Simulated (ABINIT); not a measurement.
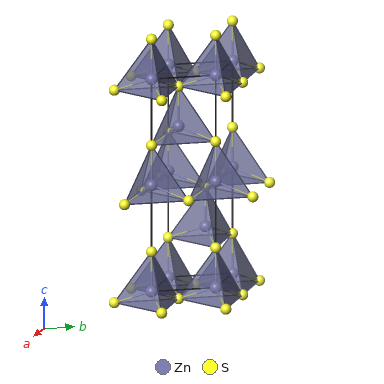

System: ZnS, space group P6_3mc (No. 186). The picture shows the conventional cell.

Structure:
```
CELL_PARAMETERS angstrom
3.82270 0.00000 0.00000
-1.91135 3.31056 0.00000
0.00000 0.00000 12.52000
ATOMIC_POSITIONS crystal
Zn 0.66667 0.33333 0.75000
Zn 0.33333 0.66667 0.25000
Zn 0.00000 0.00000 0.50000
Zn 0.00000 0.00000 0.00000
S 0.66667 0.33333 0.93750
S 0.33333 0.66667 0.43750
S 0.00000 0.00000 0.68750
S 0.00000 0.00000 0.18750
```

Calculation (ABINIT 10.8.3): plane-wave DFT, no spin polarisation; energies at scaled volumes of the given cell, shape and fractions fixed, counted from the fit's minimum, third-order Birch-Murnaghan fit. Level: PBE.

k mesh 8×8×3; occupations Fermi–Dirac; smearing width 0.05 eV; potentials JTH PAW PBE v2.0; wave cutoff 598.7 eV; program settings ecut fine grid 1197.3 eV.

Describe the result: the energy and pressure against volume. The volume takes the values 18.62, 19.01, 19.41, 19.81, 20.20, 20.60, 20.99 Å³/atom.

A third-order Birch–Murnaghan fit gives V0 = 20.15 Å³/atom, B0 = 68.9 GPa and B′ = 4.7. The energy is 29.23 meV/atom at volume 18.62 Å³/atom and 6.99 meV/atom at 20.99 Å³/atom; the lowest computed point is at volume 20.20 Å³/atom (0.02 meV/atom). The pressure falls from 6.39 GPa at volume 18.62 Å³/atom to −2.73 GPa at 20.99 Å³/atom, and changes sign near 20.11 Å³/atom.

```tsv
volume (Å³/atom)	energy (meV/atom)	pressure (GPa)
18.62	29.23	6.39
19.01	15.47	4.42
19.41	6.32	2.66
19.81	1.32	1.08
20.20	0.02	-0.33
20.60	2.04	-1.60
20.99	6.99	-2.73
```

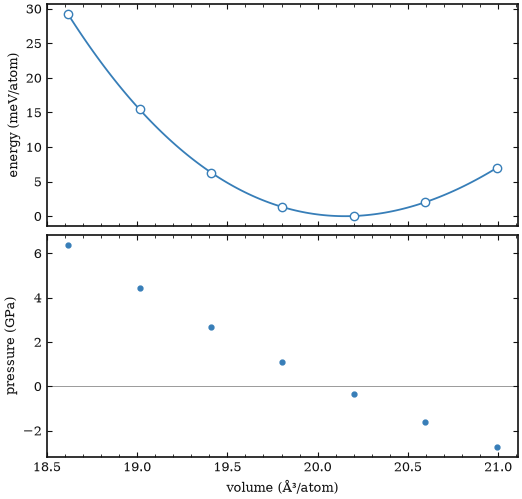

Caveats: pressures at fixed basis lie under the slope of the energies; shape and atomic fractions are frozen while scaling, which makes layered, chain and framework solids too stiff.

Run time: the PBE equation of state behind this (8 atoms in its input) needed 73 min of wall time on one thread of AMD EPYC 7R13 (Zen 3). The command was `abinit run.abi > log 2>&1`. The host was shared, so the time is rough.
